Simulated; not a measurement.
Mg₂₆ZnO₂₇: geometry relaxation (part 1 of 3)

Mg₂₆ZnO₂₇ (defect cell, 54 atoms in the cell), computed with DFT, PBE, plane-wave PAW, default files, scalar-relativistic, frozen cores, no spin polarisation.

The structure derives from an entry of the Crystallography Open Database. It belongs to a series of runs on one base structure; here: Zn on a Mg site, charge +0, ions relaxed.

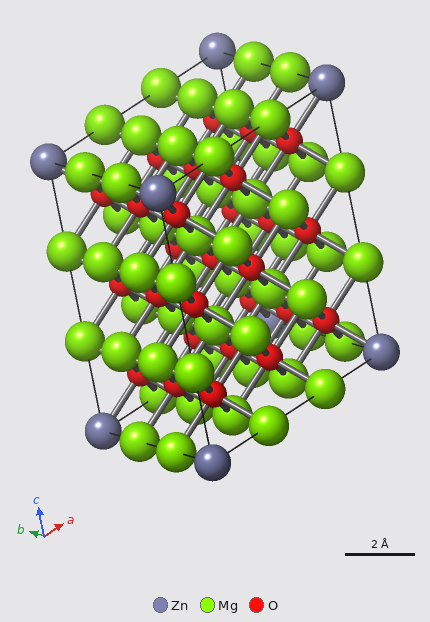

*The input geometry (ball-and-stick view of the cell of the calculation, seen slightly off an axis).*

Near neighbours in the crystal (not all of them lie inside the picture): Zn has 6 O at 2.02 Å; Mg has 6 O at 2.02 Å; O has 6 Mg at 2.02 Å; O has 5 Mg at 2.02 Å and 1 Zn at 2.02 Å.

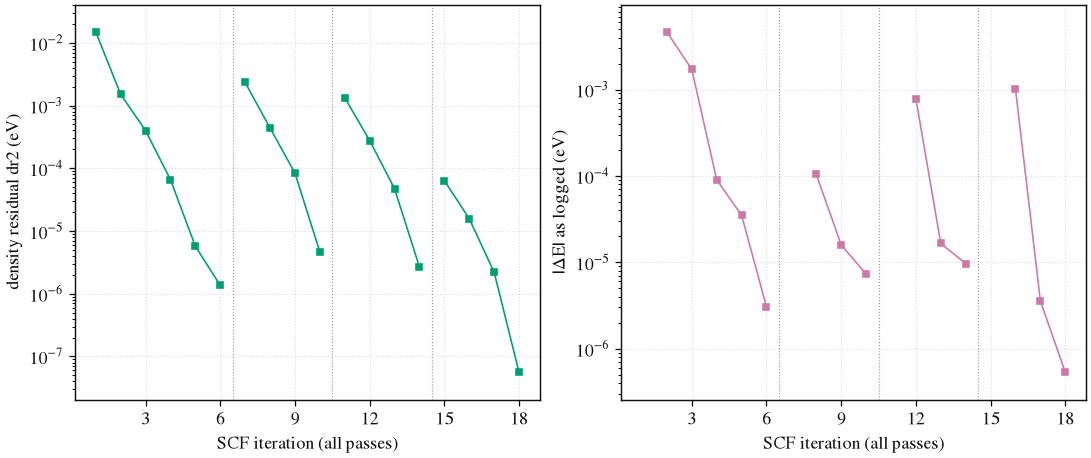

*Convergence of the self-consistent field: density residual dr2 and size of the energy change against the SCF iteration. The dotted lines part the SCF passes of the relaxation: geometry steps, rejected trials and re-solves on a re-selected basis.*

The passes take 6, 4, 4 and 4 iterations.

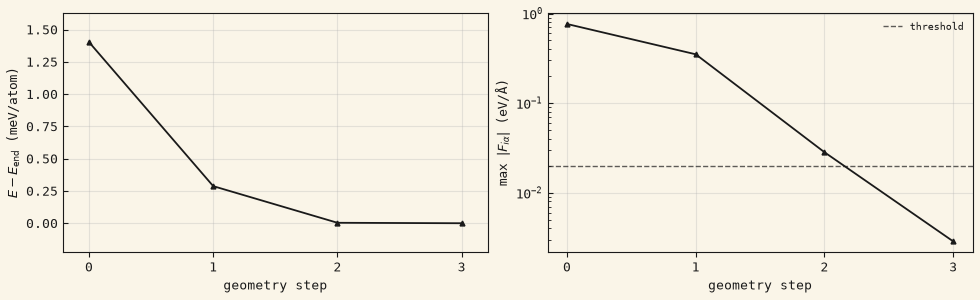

*Progress of the relaxation, step by step (the first geometry is step 0 here and step 1 in the log).*

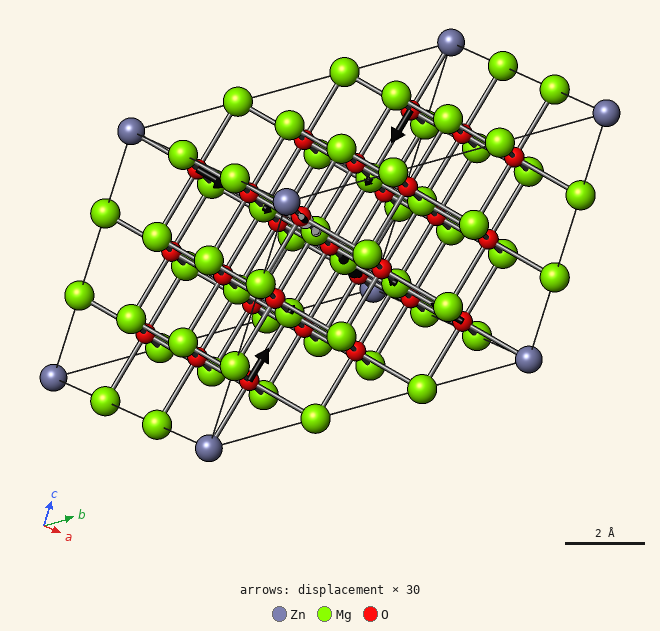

*The starting structure with the displacements as black arrows, magnified 30 times (ball-and-stick view of the cell of the calculation, seen slightly off an axis).*

The largest moves, 0.033 Å, are those of O30, O34, O36, O46, O48 and O52. Largest moves by element: O 0.033 Å, Mg 0.008 Å. Zn stays in place. The cell doesn't change. Among the contacts that change: Zn1–O30 2.018 → 2.051 Å, Mg15–O30 2.018 → 1.994 Å, Mg15–O41 2.019 → 2.010 Å. After 3 geometry steps the energy has fallen by 1.4 meV per atom. Largest force component: 0.76 eV/Å at the start, 0.0029 eV/Å at the end. (Atoms are counted from 1 in the order of the input.)

These pictures come from the run below.

**Input**
```yaml
crystal:
  lattice:
    - [0.0, 6.0555, 6.0555]
    - [6.0555, 0.0, 6.0555]
    - [6.0555, 6.0555, 0.0]
  atoms:
    - { symbol: Zn, position: [0.0, 0.0, 0.0] }
    - { symbol: Mg, position: [0.0, 0.0, 0.3333333333] }
    - { symbol: Mg, position: [0.0, 0.0, 0.6666666667] }
    - { symbol: Mg, position: [0.0, 0.3333333333, 0.0] }
    - { symbol: Mg, position: [0.0, 0.3333333333, 0.3333333333] }
    - { symbol: Mg, position: [0.0, 0.3333333333, 0.6666666667] }
    - { symbol: Mg, position: [0.0, 0.6666666667, 0.0] }
    - { symbol: Mg, position: [0.0, 0.6666666667, 0.3333333333] }
    - { symbol: Mg, position: [0.0, 0.6666666667, 0.6666666667] }
    - { symbol: Mg, position: [0.3333333333, 0.0, 0.0] }
    - { symbol: Mg, position: [0.3333333333, 0.0, 0.3333333333] }
    - { symbol: Mg, position: [0.3333333333, 0.0, 0.6666666667] }
    - { symbol: Mg, position: [0.3333333333, 0.3333333333, 0.0] }
    - { symbol: Mg, position: [0.3333333333, 0.3333333333, 0.3333333333] }
    - { symbol: Mg, position: [0.3333333333, 0.3333333333, 0.6666666667] }
    - { symbol: Mg, position: [0.3333333333, 0.6666666667, 0.0] }
    - { symbol: Mg, position: [0.3333333333, 0.6666666667, 0.3333333333] }
    - { symbol: Mg, position: [0.3333333333, 0.6666666667, 0.6666666667] }
    - { symbol: Mg, position: [0.6666666667, 0.0, 0.0] }
    - { symbol: Mg, position: [0.6666666667, 0.0, 0.3333333333] }
    - { symbol: Mg, position: [0.6666666667, 0.0, 0.6666666667] }
    - { symbol: Mg, position: [0.6666666667, 0.3333333333, 0.0] }
    - { symbol: Mg, position: [0.6666666667, 0.3333333333, 0.3333333333] }
    - { symbol: Mg, position: [0.6666666667, 0.3333333333, 0.6666666667] }
    - { symbol: Mg, position: [0.6666666667, 0.6666666667, 0.0] }
    - { symbol: Mg, position: [0.6666666667, 0.6666666667, 0.3333333333] }
    - { symbol: Mg, position: [0.6666666667, 0.6666666667, 0.6666666667] }
    - { symbol: O, position: [0.1666666667, 0.1666666667, 0.1666666667] }
    - { symbol: O, position: [0.1666666667, 0.1666666667, 0.5] }
    - { symbol: O, position: [0.1666666667, 0.1666666667, 0.8333333333] }
    - { symbol: O, position: [0.1666666667, 0.5, 0.1666666667] }
    - { symbol: O, position: [0.1666666667, 0.5, 0.5] }
    - { symbol: O, position: [0.1666666667, 0.5, 0.8333333333] }
    - { symbol: O, position: [0.1666666667, 0.8333333333, 0.1666666667] }
    - { symbol: O, position: [0.1666666667, 0.8333333333, 0.5] }
    - { symbol: O, position: [0.1666666667, 0.8333333333, 0.8333333333] }
    - { symbol: O, position: [0.5, 0.1666666667, 0.1666666667] }
    - { symbol: O, position: [0.5, 0.1666666667, 0.5] }
    - { symbol: O, position: [0.5, 0.1666666667, 0.8333333333] }
    - { symbol: O, position: [0.5, 0.5, 0.1666666667] }
    - { symbol: O, position: [0.5, 0.5, 0.5] }
    - { symbol: O, position: [0.5, 0.5, 0.8333333333] }
    - { symbol: O, position: [0.5, 0.8333333333, 0.1666666667] }
    - { symbol: O, position: [0.5, 0.8333333333, 0.5] }
    - { symbol: O, position: [0.5, 0.8333333333, 0.8333333333] }
    - { symbol: O, position: [0.8333333333, 0.1666666667, 0.1666666667] }
    - { symbol: O, position: [0.8333333333, 0.1666666667, 0.5] }
    - { symbol: O, position: [0.8333333333, 0.1666666667, 0.8333333333] }
    - { symbol: O, position: [0.8333333333, 0.5, 0.1666666667] }
    - { symbol: O, position: [0.8333333333, 0.5, 0.5] }
    - { symbol: O, position: [0.8333333333, 0.5, 0.8333333333] }
    - { symbol: O, position: [0.8333333333, 0.8333333333, 0.1666666667] }
    - { symbol: O, position: [0.8333333333, 0.8333333333, 0.5] }
    - { symbol: O, position: [0.8333333333, 0.8333333333, 0.8333333333] }
kpoints:
  mp_grid: { grid: [3, 3, 3] }
scf:
  occupations: { method: fermi_dirac, width: 0.01 }
hamiltonian:
  xc: pbe
  pseudopotentials: { kind: paw, frozen_core: stored }
output:
  forces: true
  stress: true
  populations: true
  efg: { quadrupole_moments_barn: { Zn: 0.122, Mg: 0.1994, O: -0.02558 } }
relax:
  f_tol: 0.02
  max_steps: 50
```

Launch command:
```bash
dft run input.yaml --threads 4 --pin off --max-ram 8192MiB --backend cpu --events-out ev --progress --plain --runs-dir out
```

**Log**
```
Warning: output.stress: scf.convergence.dr2_threshold = 1e-7 eV (the SCF's general default) is looser than the 5.4e-9 eV advised for a printed stress (1e-10 eV for each atom of the cell: 54). What an SCF threshold leaves in a stress goes as its square root, and in the free energy as the threshold itself, and one threshold admits the most on a small cell: of the crystals measured, under no hybrid functional and no lock of the moments, on runs that ended without the residual-converged pass, on stresses that held no estimate of that error, the worst erred by over 100 MPa in a component at 1e-7 eV an atom and by under 5 at 1e-10. Every solve of this run answers to scf.convergence.dr2_threshold, and the tensor of one is reported: a single SCF on the reported geometry and on this run's grids (its basis.xc_grid and basis.ecutrho_ratio typed), with scf.convergence.dr2_threshold at 5.4e-9 eV or tighter, prints it and tightens no other solve. Else set scf.convergence.dr2_threshold to 5.4e-9 eV or tighter. The threshold is an SCF's pass mark: one that does not reach it within its budget of iterations ends unconverged, or closes short of it on a stop that the run arms, and scf.convergence.dr2_threshold's page says what that costs each kind of run
Engine: dft, x86_64-unknown-linux-gnu
Pseudopotentials: kind: paw
Pseudopotential: Zn, paw, valence charge 12, recommended cutoff 420 eV (normal), Zn.paw
Pseudopotential: Mg, paw, valence charge 10, recommended cutoff 420 eV (normal), Mg.paw
Pseudopotential: O, paw, valence charge 6, recommended cutoff 420 eV (normal), O.paw
Functional definition: PBE
  parameter kappa = 0.804
  parameter beta = 0.06672455060314922
  exchange = pbe_x(kappa = kappa, mu = beta*pi^2/3)
  correlation = pbe_c(beta = beta)
Crystal: 54 atoms, lattice volume = 444.099 Å³
Basis set: ecut = 420 eV, 8657 PW (Γ), exchange–correlation on 120×120×120 points (8 copies of the dense FFT grid, shifted against one another)
Bands: 271, of which v1, the nominal top of the filled ones, is band 217 counted from 1 (216 counted from 0)
Symmetry: 48 space group operations
Space group: Fm-3m (ITA 225), of the structure as read, at distance tolerance 7.6e-5 Å
k-points: 4 of 27
Non-local potential: Zn, projectors of the file, l = 0: 2, l = 1: 2, l = 2: 3, l = 3: 1
Non-local potential: Mg, projectors of the file, l = 0: 3, l = 1: 2, l = 2: 1
Non-local potential: O, projectors of the file, l = 0: 2, l = 1: 2, l = 2: 1
PAW form: soft (Blöchl's): semilocal exchange-correlation on the pseudo side does not see the compensation charge
PAW one-centre angular grid: Zn, 590 points (default); XC on 64 Gauss nodes
PAW one-centre angular grid: Mg, 110 points (default); XC on 64 Gauss nodes
PAW one-centre angular grid: O, 110 points (default); XC on 64 Gauss nodes
Initial density: superposition of atomic densities (neutral atoms: chi_scale 0, normalization atom), corrected by the library's trained network
Initial wavefunctions: pseudopotential atomic-orbital guess
Functional: x = pbe(κ = 0.804, μ = 0.2195149727645171), c = pbe(β = 0.06672455060314922)
SCF iter   1: F=—  HF=-68727.232990 eV  |F-HF|=—  |Δ(HF+E_count)|=         —  Δρ=1.91e-3  dr2=1.49e-2  ethr=1.77e-3  ⟨swp⟩=6.0  Hψ=4570  notcnv=0  defer=26
preconditioner: auto → Resta (q_TF=auto, 2.718 Å⁻¹)  ε∞=3.4  [insulator: Δε(μ)=5.470 eV  Ē_g=17.075 eV  σ=0.010 eV  W_gap=1.00  n_scr=168 (ndim 8)  ℏωp=26.5 eV  f_vac=0.000  D(μ)=0.00/eV (n_scr^D=0)  ε∞_Penn≈3.4]
SCF iter   2: F=—  HF=-68727.228352 eV  |F-HF|=—  |Δ(HF+E_count)|=   4.64e-3  Δρ=6.27e-4  dr2=1.51e-3  ethr=3.43e-6  ⟨swp⟩=2.0  Hψ=1702  notcnv=0  defer=185
SCF iter   3: F=—  HF=-68727.230063 eV  |F-HF|=—  |Δ(HF+E_count)|=   1.71e-3  Δρ=3.10e-4  dr2=3.99e-4  ethr=3.47e-7  ⟨swp⟩=2.0  Hψ=1243  notcnv=0  defer=185
SCF iter   4: F=—  HF=-68727.230153 eV  |F-HF|=—  |Δ(HF+E_count)|=   9.02e-5  Δρ=1.44e-4  dr2=6.59e-5  ethr=9.19e-8  ⟨swp⟩=2.0  Hψ=1290  notcnv=0  defer=185
iter 5 did not close the SCF: its close was put off for the readings that it lacked (scf_convergence_deferred on its scf_iter line)
SCF iter   5: F=-68727.230120 eV  HF=-68727.230118 eV  |F-HF|=1.76e-6  |Δ(HF+E_count)|=   3.50e-5  Δρ=3.88e-5  dr2=5.71e-6  ethr=1.52e-8  ⟨swp⟩=2.0  Hψ=1264  notcnv=0  defer=185
SCF iter   6: F=-68727.230120 eV  HF=-68727.230121 eV  |F-HF|=1.15e-6  |Δ(HF+E_count)|=   3.05e-6  Δρ=2.03e-5  dr2=1.36e-6  ethr=1.32e-9  ⟨swp⟩=2.0  Hψ=3168  notcnv=0
SCF 1 converged in 6 iterations: F = -68727.230120 eV  dr2 = 1.36e-6
  greatest PAW one-centre occupation: 1.000 electrons in one spin orbital (limit 2), on the Mg atom at site 26 (counted from 0), in its partial waves of l = 0
relax step   1: F+E_penalty+E_count = -68727.23011981 eV  Δ(F+E_penalty+E_count) = +0.000e0 eV  max|allowed force component| = 7.642e-1 eV/Å  Δτ_max = 0.0000 Å  (6 SCF iters, dr2 threshold 1.00e-5 eV, accepted)
Initial density: handed on by an earlier stage of this run
Initial wavefunctions: those handed on with the density
iter 1 solved again at ethr=5.30e-7 eV; its pass at ethr=3.10e-3 eV (dr2=2.30e-3 eV) is discarded
SCF iter   1: F=—  HF=-68727.290270 eV  |F-HF|=—  |Δ(HF+E_count)|=         —  Δρ=1.04e-3  dr2=2.33e-3  ethr=5.30e-7  ⟨swp⟩=2.0  Hψ=3231  notcnv=0  defer=185
preconditioner: auto → Resta (q_TF=auto, 2.718 Å⁻¹)  ε∞=3.4  [insulator: Δε(μ)=5.501 eV  Ē_g=17.082 eV  σ=0.010 eV  W_gap=1.00  n_scr=168 (ndim 8)  ℏωp=26.5 eV  f_vac=0.000  D(μ)=0.00/eV (n_scr^D=0)  ε∞_Penn≈3.4]
SCF iter   2: F=—  HF=-68727.290373 eV  |F-HF|=—  |Δ(HF+E_count)|=   1.04e-4  Δρ=4.97e-4  dr2=4.38e-4  ethr=5.30e-7  ⟨swp⟩=2.0  Hψ=1343  notcnv=0  defer=185
SCF iter   3: F=—  HF=-68727.290389 eV  |F-HF|=—  |Δ(HF+E_count)|=   1.59e-5  Δρ=1.91e-4  dr2=8.39e-5  ethr=1.01e-7  ⟨swp⟩=2.0  Hψ=1264  notcnv=0  defer=185
SCF iter   4: F=-68727.290379 eV  HF=-68727.290382 eV  |F-HF|=2.91e-6  |Δ(HF+E_count)|=   7.32e-6  Δρ=4.47e-5  dr2=4.65e-6  ethr=8.41e-9  ⟨swp⟩=4.0  Hψ=3200  notcnv=0
SCF 2 converged in 4 iterations: F = -68727.290379 eV  dr2 = 4.65e-6
  greatest PAW one-centre occupation: 1.000 electrons in one spin orbital (limit 2), on the Mg atom at site 25 (counted from 0), in its partial waves of l = 0
relax step   2: F+E_penalty+E_count = -68727.29037902 eV  Δ(F+E_penalty+E_count) = -6.026e-2 eV  max|allowed force component| = 3.507e-1 eV/Å  Δτ_max = 0.0181 Å  (4 SCF iters, dr2 threshold 3.65e-5 eV, accepted)
SCF iter   1: F=—  HF=-68727.304950 eV  |F-HF|=—  |Δ(HF+E_count)|=         —  Δρ=7.11e-4  dr2=1.33e-3  ethr=2.99e-6  ⟨swp⟩=5.0  Hψ=2169  notcnv=0  defer=190
preconditioner: auto → Resta (q_TF=auto, 2.718 Å⁻¹)  ε∞=3.4  [insulator: Δε(μ)=5.561 eV  Ē_g=17.087 eV  σ=0.010 eV  W_gap=1.00  n_scr=168 (ndim 8)  ℏωp=26.5 eV  f_vac=0.000  D(μ)=0.00/eV (n_scr^D=0)  ε∞_Penn≈3.4]
SCF iter   2: F=—  HF=-68727.305733 eV  |F-HF|=—  |Δ(HF+E_count)|=   7.82e-4  Δρ=3.45e-4  dr2=2.77e-4  ethr=3.06e-7  ⟨swp⟩=2.0  Hψ=1592  notcnv=0  defer=190
SCF iter   3: F=—  HF=-68727.305716 eV  |F-HF|=—  |Δ(HF+E_count)|=   1.65e-5  Δρ=1.31e-4  dr2=4.72e-5  ethr=6.38e-8  ⟨swp⟩=2.0  Hψ=1321  notcnv=0  defer=190
SCF iter   4: F=-68727.305705 eV  HF=-68727.305707 eV  |F-HF|=1.54e-6  |Δ(HF+E_count)|=   9.66e-6  Δρ=3.37e-5  dr2=2.67e-6  ethr=1.77e-9  ⟨swp⟩=3.0  Hψ=3404  notcnv=0
SCF 3 converged in 4 iterations: F = -68727.305705 eV  dr2 = 2.67e-6
relax step   3: F+E_penalty+E_count = -68727.30570510 eV  Δ(F+E_penalty+E_count) = -1.533e-2 eV  max|allowed force component| = 2.834e-2 eV/Å  Δτ_max = 0.0142 Å  (4 SCF iters, dr2 threshold 7.69e-6 eV, accepted)
SCF iter   1: F=—  HF=-68727.304888 eV  |F-HF|=—  |Δ(HF+E_count)|=         —  Δρ=1.20e-4  dr2=6.37e-5  ethr=3.04e-8  ⟨swp⟩=4.2  Hψ=2163  notcnv=0  defer=190
preconditioner: auto → Resta (q_TF=auto, 2.718 Å⁻¹)  ε∞=3.4  [insulator: Δε(μ)=5.575 eV  Ē_g=17.089 eV  σ=0.010 eV  W_gap=1.00  n_scr=168 (ndim 8)  ℏωp=26.5 eV  f_vac=0.000  D(μ)=0.00/eV (n_scr^D=0)  ε∞_Penn≈3.4]
SCF iter   2: F=—  HF=-68727.305901 eV  |F-HF|=—  |Δ(HF+E_count)|=   1.01e-3  Δρ=5.81e-5  dr2=1.57e-5  ethr=1.47e-8  ⟨swp⟩=2.2  Hψ=1635  notcnv=0  defer=190
SCF iter   3: F=—  HF=-68727.305898 eV  |F-HF|=—  |Δ(HF+E_count)|=   3.56e-6  Δρ=2.43e-5  dr2=2.20e-6  ethr=3.63e-9  ⟨swp⟩=2.2  Hψ=1518  notcnv=0  defer=190
SCF iter   4: F=-68727.305897 eV  HF=-68727.305897 eV  |F-HF|=3.37e-8  |Δ(HF+E_count)|=   5.32e-7  Δρ=5.04e-6  dr2=5.58e-8  ethr=2.30e-11  ⟨swp⟩=3.0  Hψ=4153  notcnv=0
SCF 4 converged in 4 iterations: F = -68727.305897 eV  dr2 = 5.58e-8
  greatest PAW one-centre occupation: 1.000 electrons in one spin orbital (limit 2), on the Mg atom at site 22 (counted from 0), in its partial waves of l = 0
relax step   4: F+E_penalty+E_count = -68727.30589702 eV  Δ(F+E_penalty+E_count) = -1.919e-4 eV  max|allowed force component| = 2.870e-3 eV/Å  Δτ_max = 0.0010 Å  (4 SCF iters, accepted)
NSCF: frozen V_eff on 4 k-points
the band table was solved once a step of the walk had ended and its energy, with any forces and stress, was formed, with the checks that follow a solve (4319 applications of the Hamiltonian). They found nothing against the state; the energy, forces and stress were not computed again (output.eigenvalues in the input reference)
SCF converged after 4 iterations
Free energy (F): -68727.305897 eV
Harris-Foulkes:  -68727.305897 eV  (|F-HF|=3.37e-8)
Internal energy: -68727.305897 eV  (E = F + TS)
E sigma→0 (E₀):  -68727.305897 eV
Fermi energy:    12.965386 eV
--- Per-component energies (eV) ---
  E_band       = -6752.380306
  E_kinetic    = 7069.413752
  E_local      = -41140.123866  (includes V_loc(G=0)·N_el)
  E_nonlocal   = 4392.349841
  E_hartree    = 14333.221391
  E_xc         = -2981.903429
  E_vxc        = -3700.250306  (∫ρ·V_xc dr)
  E_paw        = -13686.872008  (= ΣΔE_a)
  E_vpaw       = -2040.282725  (= ΣTr[D̂ρ^β])
  E_aug_tail   = 0.067316  (compensation charges beyond the density's cutoff)
  E_ewald      = -36713.458895
  E_smearing   = -0.000000  (= −TS)
  E_closure    = 0.000000  (closes the sum)
  Σ components = -68727.305897   (vs F -68727.305897, Δ=0.00e0)
```

Run time: the run behind this (54 atoms in its input) took 24 s (wall time) on 4 threads of Intel Xeon 6975P-C (Granite Rapids), with a peak memory of 2.7 GiB. The host was shared with other jobs. The program was a development build.
